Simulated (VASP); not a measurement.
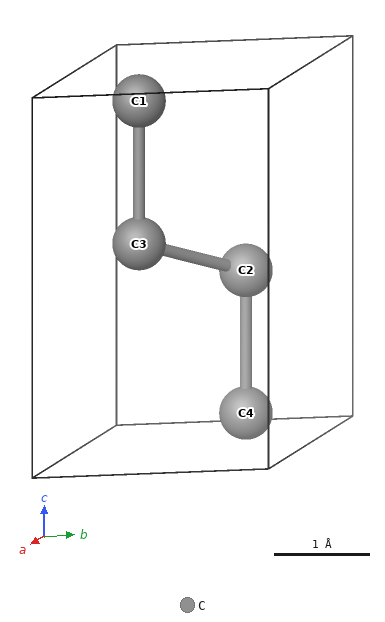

Fig. 1: The input geometry (ball-and-stick view of the cell of the calculation, seen slightly off an axis; atoms are numbered from 1 in the order of the input). Near neighbours in the crystal (not all of them lie inside the picture): C has 4 C at 1.54 Å.

**Band-structure run, with input and output: C**

The run: band-structure run of C (P6₃/mmc, 4 atoms in the cell). Method and program: Kohn-Sham DFT of a periodic cell, PBE, VASP PAW PBE potentials, recommended, no spin polarisation (VASP 6.6.1).

The structure derives from an entry of the Crystallography Open Database.

OSZICAR:
```
N       E                     dE             d eps       ncg     rms          rms(c)
DAV:   1     0.324466623039E+02    0.32447E+02   -0.86938E+03  2280   0.129E+03
DAV:   2    -0.351785695958E+02   -0.67625E+02   -0.62125E+02  3280   0.215E+02
DAV:   3    -0.375190470531E+02   -0.23405E+01   -0.23255E+01  2988   0.382E+01
DAV:   4    -0.375394597318E+02   -0.20413E-01   -0.20395E-01  2832   0.408E+00
DAV:   5    -0.375398284197E+02   -0.36869E-03   -0.36857E-03  2952   0.474E-01    0.785E+00
DAV:   6    -0.365732364344E+02    0.96659E+00   -0.63887E-01  2496   0.646E+00    0.470E+00
DAV:   7    -0.362457126664E+02    0.32752E+00   -0.74064E-01  2548   0.714E+00    0.105E+00
DAV:   8    -0.362484698514E+02   -0.27572E-02   -0.13289E-02  2856   0.985E-01    0.582E-02
DAV:   9    -0.362485677262E+02   -0.97875E-04   -0.20658E-04  2788   0.139E-01    0.269E-02
DAV:  10    -0.362486118407E+02   -0.44115E-04   -0.43521E-05  2752   0.702E-02    0.333E-03
DAV:  11    -0.362486114087E+02    0.43200E-06   -0.88532E-07  2152   0.844E-03
   1 F= -.36248611E+02 E0= -.36248611E+02  d E =-.955415E-40
       N       E                     dE             ncg
DAV:   1     0.872297423984E+04   -0.33369E+05     2280
DAV:   2     0.225780045810E+04   -0.64652E+04     3480
DAV:   3     0.200713421710E+04   -0.25067E+03     2896
DAV:   4     0.200413069130E+04   -0.30035E+01     2892
DAV:   5     0.200407109483E+04   -0.59596E-01     3000
DAV:   6     0.200406952033E+04   -0.15745E-02     2912
DAV:   7     0.200406949318E+04   -0.27149E-04     2640
DAV:   8     0.200406949228E+04   -0.90673E-06     2056
       N       E                     dE             ncg
DAV:   1     0.111578976174E+05   -0.58958E+05     2040
DAV:   2     0.575487709626E+04   -0.54030E+04     2872
DAV:   3     0.558047326429E+04   -0.17440E+03     2644
DAV:   4     0.557922617039E+04   -0.12471E+01     2388
DAV:   5     0.557920835453E+04   -0.17816E-01     2576
DAV:   6     0.557920796183E+04   -0.39270E-03     2436
DAV:   7     0.557920795223E+04   -0.96012E-05     2268
DAV:   8     0.557920795180E+04   -0.42405E-06     1724
```

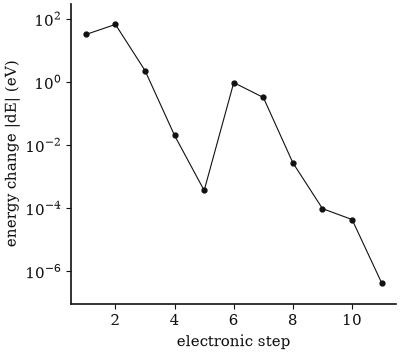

Fig. 2: Convergence of the self-consistent field: energy change |dE| against the electronic step. It takes 11 electronic steps. The density is held fixed in the first few steps, and dE rises again when its update begins.

Parts of OUTCAR:
```
PREC = Accurate
   ENCUT = 520
   EDIFF = 1E-6
   ISMEAR = 0
   LREAL = False
   LASPH = True
   NELM = 60
   ISIF = 2
   GGA = PE

 ion  position               nearest neighbor table
   1  0.667  0.333  0.938-   4 1.54   4 1.54   4 1.54   3 1.54
   2  0.333  0.667  0.438-   3 1.54   3 1.54   3 1.54   4 1.54
   3  0.667  0.333  0.562-   2 1.54   2 1.54   2 1.54   1 1.54
   4  0.333  0.667  0.062-   1 1.54   1 1.54   1 1.54   2 1.54

  LATTYP: Found a hexagonal cell.
 ALAT       =     2.5221000000
 C/A-ratio  =     1.6330042425

  Lattice vectors:

 A1 = (   2.5221000000,   0.0000000000,   0.0000000000)
 A2 = (  -1.2610500000,   2.1842026709,   0.0000000000)
 A3 = (   0.0000000000,   0.0000000000,   4.1186000000)

Analysis of symmetry for initial positions (statically):
=====================================================================
 Subroutine PRICEL returns:
 Original cell was already a primitive cell.

 Routine SETGRP: Setting up the symmetry group for a
 hexagonal supercell.

 Subroutine GETGRP returns: Found 24 space group operations
 (whereof 12 operations were pure point group operations)
 out of a pool of 24 trial point group operations.

The static configuration has the point symmetry D_3d.
 The point group associated with its full space group is D_6h.

Analysis of symmetry for dynamics (positions and initial velocities):
=====================================================================
 Subroutine PRICEL returns:
 Original cell was already a primitive cell.

 Routine SETGRP: Setting up the symmetry group for a
 hexagonal supercell.

 Subroutine GETGRP returns: Found 24 space group operations
 (whereof 12 operations were pure point group operations)
 out of a pool of 24 trial point group operations.

The dynamic configuration has the point symmetry D_3d.
 The point group associated with its full space group is D_6h.

 Subroutine INISYM returns: Found 24 space group operations
 (whereof 12 operations are pure point group operations),
 and found     1 'primitive' translations

----------------------------------------------------------------------------------------

                                     Primitive cell

  volume of cell :      22.6885

  direct lattice vectors                    reciprocal lattice vectors
     2.522100000  0.000000000  0.000000000     0.396494984  0.228916486  0.000000000
    -1.261050000  2.184202671  0.000000000     0.000000000  0.457832972  0.000000000
     0.000000000  0.000000000  4.118600000     0.000000000  0.000000000  0.242800952

  length of vectors
     2.522100000  2.522100000  4.118600000     0.457832972  0.457832972  0.242800952

  position of ions in fractional coordinates (direct lattice)
     0.666666667  0.333333333  0.937500000
     0.333333333  0.666666667  0.437500000
     0.666666667  0.333333333  0.562500000
     0.333333333  0.666666667  0.062500000

  ion indices of the primitive-cell ions
   primitive index   ion index
                 1           1
                 2           2
                 3           3
                 4           4

----------------------------------------------------------------------------------------

 KPOINTS: regular mesh

Automatic generation of k-mesh.
 Grid dimensions read from file:
 generate k-points for:   12   12    8

 Generating k-lattice:

  Cartesian coordinates                     Fractional coordinates (reciprocal lattice)
     0.033041249  0.019076374  0.000000000     0.083333333  0.000000000  0.000000000
     0.000000000  0.038152748  0.000000000     0.000000000  0.083333333  0.000000000
     0.000000000  0.000000000  0.030350119     0.000000000  0.000000000  0.125000000

  Length of vectors
     0.038152748  0.038152748  0.030350119

  Shift w.r.t. Gamma in fractional coordinates (k-lattice)
     0.000000000  0.000000000  0.000000000

 Subroutine IBZKPT returns following result:
 ===========================================

 Found     95 irreducible k-points:

 Following reciprocal coordinates:
            Coordinates               Weight
  0.000000  0.000000  0.000000      1.000000
  0.083333  0.000000  0.000000      6.000000
  0.166667  0.000000  0.000000      6.000000
  0.250000  0.000000  0.000000      6.000000
  0.333333  0.000000  0.000000      6.000000
  0.416667  0.000000  0.000000      6.000000
  0.500000  0.000000  0.000000      3.000000
  0.083333  0.083333  0.000000      6.000000
  0.166667  0.083333  0.000000     12.000000
  0.250000  0.083333  0.000000     12.000000
  0.333333  0.083333  0.000000     12.000000
  0.416667  0.083333  0.000000     12.000000
  0.166667  0.166667  0.000000      6.000000
  0.250000  0.166667  0.000000     12.000000
  0.333333  0.166667  0.000000     12.000000
  0.416667  0.166667  0.000000      6.000000
  0.250000  0.250000  0.000000      6.000000
  0.333333  0.250000  0.000000     12.000000
  0.333333  0.333333  0.000000      2.000000
  0.000000  0.000000  0.125000      2.000000
  0.083333  0.000000  0.125000     12.000000
  0.166667  0.000000  0.125000     12.000000
  0.250000  0.000000  0.125000     12.000000
  0.333333  0.000000  0.125000     12.000000
 [... further k-points ...]
   k-points           NKPTS =     95   k-points in BZ     NKDIM =     95   number of bands    NBANDS=     12
   number of dos      NEDOS =    301   number of ions     NIONS =      4
   total plane-waves  NPLWV =  12800
   dimension x,y,z NGX =    20 NGY =   20 NGZ =   32
   dimension x,y,z NGXF=    40 NGYF=   40 NGZF=   64
   ions per type =               4
   NGX,Y,Z   is equivalent  to a cutoff of  13.18, 13.18, 12.92 a.u.
   NGXF,Y,Z  is equivalent  to a cutoff of  26.37, 26.37, 25.83 a.u.
 SYSTEM =  unknown system
   PREC   = accura    normal or accurate (medium, high low for compatibility)
   ISTART =      0    job   : 0-new  1-cont  2-samecut
   ICHARG =      2    charge: 1-file 2-atom 10-const
   ISPIN  =      1    spin polarized calculation?
   LNONCOLLINEAR =      F non collinear calculations
   LSORBIT =      F    spin-orbit coupling
   LASPH  =      T    aspherical Exc in radial PAW
   ENCUT  =  520.0 eV  38.22 Ry    6.18 a.u.   4.69  4.69  7.66*2*pi/ulx,y,z
   NELM   =     60;   NELMIN=  2; NELMDL= -5     # of ELM steps
   EDIFF  = 0.1E-05   stopping-criterion for ELM
   LREAL  =      F    real-space projection
   EDIFFG = 0.1E-04   stopping-criterion for IOM
   NSW    =      0    number of steps for IOM
   IBRION =     -1    ionic relax: 0-MD 1-quasi-New 2-CG
   NFREE  =      0    steps in history (QN), initial steepest desc. (CG)
   ISIF   =      2    stress and relaxation
   ISYM   =      2    0-nonsym 1-usesym 2-fastsym
   POTIM  = 0.5000    time-step for ionic-motion
   TEBEG  =    0.0;   TEEND  =   0.0 temperature during run
   PSTRESS=    0.0 pullay stress
   NELECT =      16.0000    total number of electrons
   NUPDOWN=      -1.0000    fix difference up-down
   EMIN   =  10.00;   EMAX   =-10.00  energy-range for DOS
   EFERMI =   0.00;   METHOD = LEGACY
   ISMEAR =     0;   SIGMA  =   0.02  broadening in eV -4-tet -1-fermi 0-gaus
   EFERMI_NEDOS =   21; number of points for ismear=-14 and -15
   IALGO  =     38    algorithm
   IMIX   =      4    mixing-type and parameters
     AMIX     =   0.40;   BMIX     =  1.00
     AMIX_MAG =   1.60;   BMIX_MAG =  1.00
  volume/ion in A,a.u.               =       5.67        38.28
  Fermi-wavevector in a.u.,A,eV,Ry     =   1.457180  2.753671 28.890252  2.123374
  Thomas-Fermi vector in A             =   2.574012
   LORBIT       =      0    0 simple, 1 ext, 2 COOP (PROOUT), +10 PAW based schemes
   GGA     = PE    functional components
   LHFCALC =     F    Hartree Fock is set to
   AEXX    =    0.0000 exact exchange contribution
   IVDW    =     0    specifies the selected vdW correction
   LEPSILON=     F    determine dielectric tensor
   LRPA    =     F    only Hartree local field effects (RPA)
 non-spin polarized calculation
 Gauss-broadening in eV      SIGMA  =   0.02
  energy-cutoff  :      520.00
  volume of cell :       22.69
 maximum number of plane-waves:       628
 NGX is ok and might be reduce to    20
   NGX =  9   NGY =  9   NGZ = 15

 number of electron      16.0000000 magnetization

 Free energy of the ion-electron system (eV)
  ---------------------------------------------------
  ext. energy  EPLUGINS =         0.00000000
  ---------------------------------------------------
  free energy    TOTEN  =       -36.24861141 eV

  energy without entropy =      -36.24861141  energy(sigma->0) =      -36.24861141

 E-fermi :  10.2051     XC(G=0): -13.2427     alpha+bet :-17.6695

 val. band max:       10.0247082132   @ k =   0.0000   0.0000   0.0000
 cond. band min:      13.3967825997   @ k =   0.3333   0.3333   0.0000
 fundamental gap:      3.3720743866
 Fermi energy:        10.2050503860

 k-point     1 :       0.0000    0.0000    0.0000
  band No.  band energies     occupation
      1     -11.7701      2.00000
      2      -5.9237      2.00000
      3      -3.6773      2.00000
      4       6.7455      2.00000
      5       6.7455      2.00000
      6       9.5696      2.00000
      7      10.0247      2.00000
      8      10.0247      2.00000
      9      14.7779      0.00000
     10      14.7779      0.00000
     11      15.8563      0.00000
     12      17.6623      0.00000

 k-point     2 :       0.0833    0.0000    0.0000
  band No.  band energies     occupation
      1     -11.5998      2.00000
      2      -5.7705      2.00000
      3      -3.5207      2.00000
      4       5.8940      2.00000
      5       6.3978      2.00000
      6       9.2898      2.00000
      7       9.3128      2.00000
      8       9.7171      2.00000
      9      14.8968      0.00000
     10      15.2347      0.00000
     11      16.1583      0.00000
     12      18.2151      0.00000

 k-point     3 :       0.1667    0.0000    0.0000
  band No.  band energies     occupation
      1     -11.0910      2.00000
      2      -5.3127      2.00000
      3      -3.0641      2.00000
      4       3.9079      2.00000
      5       5.6037      2.00000
      6       7.6330      2.00000
      7       8.5329      2.00000
      8       8.9970      2.00000
      9      14.9172      0.00000
     10      16.2639      0.00000
     11      16.7606      0.00000
     12      19.4940      0.00000

 k-point     4 :       0.2500    0.0000    0.0000
  band No.  band energies     occupation
      1     -10.2511      2.00000
      2      -4.5553      2.00000
      3      -2.3697      2.00000
      4       1.5773      2.00000
      5       4.7421      2.00000
      6       5.5802      2.00000
      7       7.4105      2.00000
      8       8.1969      2.00000
      9      14.7521      0.00000
     10      17.2632      0.00000
     11      17.3872      0.00000
     12      20.0162      0.00000

 k-point     5 :       0.3333    0.0000    0.0000
  band No.  band energies     occupation
      1      -9.0985      2.00000
      2      -3.5115      2.00000
      3      -1.9441      2.00000
      4      -0.2613      2.00000
      5       3.4733      2.00000
      6       4.0331      2.00000
      7       6.0561      2.00000
      8       7.5290      2.00000
      9      14.5194      0.00000
     10      17.8753      0.00000
     11      17.9537      0.00000
     12      19.2003      0.00000

 [... the levels of 18 k-points are left out ...]

 k-point    24 :       0.3333    0.0000    0.1250
  band No.  band energies     occupation
      1      -8.9927      2.00000
      2      -4.2698      2.00000
      3      -1.4297      2.00000
      4       0.2173      2.00000
      5       3.0581      2.00000
      6       4.1281      2.00000
      7       6.2988      2.00000
      8       7.3261      2.00000
      9      14.5601      0.00000
     10      17.6000      0.00000
     11      18.2007      0.00000
     12      18.5286      0.00000

 [... further k-points ...]

------------------------ aborting loop because EDIFF is reached ----------------------------------------

  FORCE on cell =-STRESS in cart. coord.  units (eV):
  Direction    XX          YY          ZZ          XY          YZ          ZX
  --------------------------------------------------------------------------------------
  -------------------------------------------------------------------------------------
  Total       -0.6286833     -0.6286833      2.8956924      0.0000000      0.0000000     -0.0000000
  in kB      -44.3953648    -44.3953648    204.4834460      0.0000000      0.0000000     -0.0000000
  external PRESSURE =      38.5642388 kB  Pullay stress =       0.0000000 kB

 VOLUME and BASIS-vectors are now :
 -----------------------------------------------------------------------------
  energy-cutoff  :      520.00
  volume of cell :       22.69
      direct lattice vectors                 reciprocal lattice vectors
     2.522100000  0.000000000  0.000000000     0.396494984  0.228916486  0.000000000
    -1.261050000  2.184202671  0.000000000     0.000000000  0.457832972  0.000000000
     0.000000000  0.000000000  4.118600000     0.000000000  0.000000000  0.242800952

 POSITION                                       TOTAL-FORCE (eV/Angst)
 -----------------------------------------------------------------------------------
      1.26105      0.72807      3.86119         0.000000     -0.000000     -0.040369
     -0.00000      1.45614      1.80189        -0.000000      0.000000     -0.040369
      1.26105      0.72807      2.31671         0.000000     -0.000000      0.040369
     -0.00000      1.45614      0.25741        -0.000000      0.000000      0.040369
 -----------------------------------------------------------------------------------
    total drift:                                0.000000     -0.000000      0.000000

  FREE ENERGIE OF THE ION-ELECTRON SYSTEM (eV)
  ---------------------------------------------------
  free  energy   TOTEN  =       -36.2486114087 eV

  energy  without entropy=      -36.2486114087  energy(sigma->0) =      -36.24861141
```

CONTCAR:
```
C
   1.00000000000000
     2.5221000000000000    0.0000000000000000    0.0000000000000000
    -1.2610500000000000    2.1842026709000000    0.0000000000000000
     0.0000000000000000    0.0000000000000000    4.1185999999999998
  C
     4
Direct
     0.6666666667000030    0.3333333332999970    0.9375000000000000
     0.3333333332999970    0.6666666667000030    0.4375000000000000
     0.6666666667000030    0.3333333332999970    0.5625000000000000
     0.3333333332999970    0.6666666667000030    0.0625000000000000

  0.00000000E+00  0.00000000E+00  0.00000000E+00
  0.00000000E+00  0.00000000E+00  0.00000000E+00
  0.00000000E+00  0.00000000E+00  0.00000000E+00
  0.00000000E+00  0.00000000E+00  0.00000000E+00
```

The run was set up as follows.

INCAR:
```
PREC = Accurate
ENCUT = 520
EDIFF = 1E-6
ISMEAR = 0
SIGMA = 0.02
LREAL = False
LASPH = True
NELM = 60
ALGO = Normal
ISIF = 2
LWAVE = False
LCHARG = False
GGA = PE
```

KPOINTS:
```
regular mesh
0
Gamma
  12 12 8
```

KPOINTS_OPT:
```
path GMKGALHA,LM,KH
20
line-mode
reciprocal
 0.0000000000  0.0000000000  0.0000000000  G
 0.5000000000  0.0000000000  0.0000000000  M

 0.5000000000  0.0000000000  0.0000000000  M
 0.3333333333  0.3333333333  0.0000000000  K

 0.3333333333  0.3333333333  0.0000000000  K
 0.0000000000  0.0000000000  0.0000000000  G

 0.0000000000  0.0000000000  0.0000000000  G
 0.0000000000  0.0000000000  0.5000000000  A

 0.0000000000  0.0000000000  0.5000000000  A
 0.5000000000  0.0000000000  0.5000000000  L

 0.5000000000  0.0000000000  0.5000000000  L
 0.3333333333  0.3333333333  0.5000000000  H

 0.3333333333  0.3333333333  0.5000000000  H
 0.0000000000  0.0000000000  0.5000000000  A

 0.5000000000  0.0000000000  0.5000000000  L
 0.5000000000  0.0000000000  0.0000000000  M

 0.3333333333  0.3333333333  0.0000000000  K
 0.3333333333  0.3333333333  0.5000000000  H
```

POSCAR:
```
C
1.0
    2.5221000000      0.0000000000      0.0000000000
   -1.2610500000      2.1842026709      0.0000000000
    0.0000000000      0.0000000000      4.1186000000
C
4
Direct
    0.6666666667      0.3333333333      0.9375000000
    0.3333333333      0.6666666667      0.4375000000
    0.6666666667      0.3333333333      0.5625000000
    0.3333333333      0.6666666667      0.0625000000
```

Launched with:
```bash
cat potpaw_PBE.64/C/POTCAR > POTCAR
mpirun -np 1 vasp_std > vasp.out
```

Key numbers:

- outcome: converged
- space group (tolerance 0.01 Å): P6₃/mmc (194)
- electrons treated: 16
- free energy: −36.2486 eV
- Fermi energy of the self-consistent step: 10.205 eV
- gap on the k-point mesh: 3.37 eV
- gap on the band path: 3.37 eV
- pressure: 3.86 GPa
- largest force (length of the vector): 0.040 eV/Å
- hardware: 1 thread of Intel Xeon (Emerald Rapids), 128 GiB of memory available, shared host
- wall time: 21 s
- peak memory: 0.15 GiB
